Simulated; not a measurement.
BaTiO3 (10 atoms in the cell), run with an electronic-structure code.

```
crystal:
  lattice:
    - [-4.0192318615, 0.0, 0.0]
    - [0.0, 4.0192318615, 4.0192813204]
    - [0.0, 4.0192318615, -4.0192813204]
  atoms:
    - { symbol: Ba, position: [-0.0002717371, 0.0, 0.0] }
    - { symbol: Ba, position: [-0.0002717371, 0.5, 0.5] }
    - { symbol: Ti, position: [0.504763491, 0.5, 1.0] }
    - { symbol: Ti, position: [0.504763491, 0.0, 0.5] }
    - { symbol: O, position: [0.4816001526, 0.25, 0.25] }
    - { symbol: O, position: [0.4816001526, 0.75, 0.75] }
    - { symbol: O, position: [0.4816001526, 0.25, 0.75] }
    - { symbol: O, position: [0.4816001526, 0.75, 0.25] }
    - { symbol: O, position: [1.024880376, 0.5, 1.0] }
    - { symbol: O, position: [1.024880376, 0.0, 0.5] }
basis:
  ecutwfc: "80 eV"
kpoints:
  mp_grid: { grid: [8, 6, 6] }
hamiltonian:
  xc: pbe
scf:
  occupations: { method: gaussian, width: 0.05 }
  max_iter: 80
output:
  forces: true
  eigenvalues: true
  stress: true
```

Run as:
```bash
dft run input.yaml --threads 2 --pin off --max-ram 5120MiB --backend cpu --events-out ev --progress --plain --runs-dir out
```

Question: How does the iteration go?

Answer: It converged, after 12 iterations. The residual comes down, with one marked jump up, by a factor of about 50, at step 8. The input holds a fault (a cutoff far too low). The SCF closed all the same, which doesn't make the results meaningful for the real system.

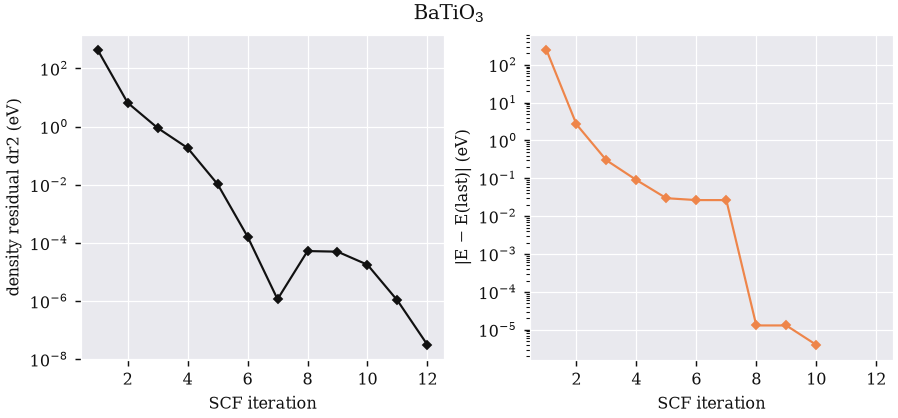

SCF iterations of a calculation: density residual dr2, distance of the Harris–Foulkes energy from its last value. Energy differences below 3 × 10⁻⁶ eV aren't drawn. The starting density is a sum of atomic densities corrected by a trained network.

Cost: the run behind this (10 atoms in its input) needed 6.6 s of wall time on 2 threads of Intel Xeon Platinum 8259CL (Skylake/Cascade Lake), with a peak memory of 0.4 GiB. The host was shared, and the program was a development build.
